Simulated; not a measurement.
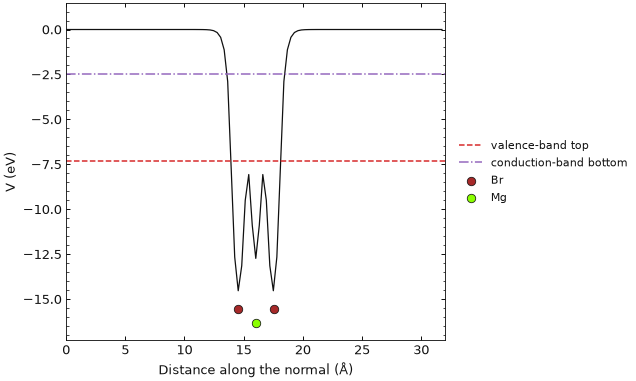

Plane-averaged electrostatic potential energy of an electron across the slab; circles at the bottom mark the heights of the atoms (positions after relaxation).

System: MgBr2 (slab), 3 atoms in the cell. Starting structure of the relaxation:

```xyz
3
Lattice="3.8199 0.0000 0.0000 -1.9099 3.3081 0.0000 0.0000 0.0000 32.0448" Properties=species:S:1:pos:R:3 pbc="T T T"
Br    1.9099    1.1027   14.5112
Mg    0.0000    0.0000   16.0224
Br    0.0000    2.2054   17.5336
```

DFT PBE+D3(BJ), scalar-relativistic, plane waves, PAW, no spin polarisation, 9×9×1 k mesh.

What are the ionisation potential and the electron affinity of the slab?

Answer. From the vacuum level at the right face the ionisation potential is 7.33 eV and the electron affinity 2.48 eV; the left face gives the same. The slab's gap, their difference before rounding, is 4.85 eV. The two vacuum levels agree, so the slab has no net dipole along its normal.

How thick are slab and vacuum?

Answer. The outermost atoms are 3.0 Å apart, which leaves 29.0 Å of vacuum in a cell 32.0 Å high.

Timing: the PBE+D3(BJ) cell relaxation behind this (3 atoms in its input) took 50 s of wall time on 2 threads (processor not recorded). Command: `dft run input.yaml --threads 2 --pin off --max-ram 6144MiB --backend cpu --events-out ev --progress --plain --runs-dir out`. The program was a development build.
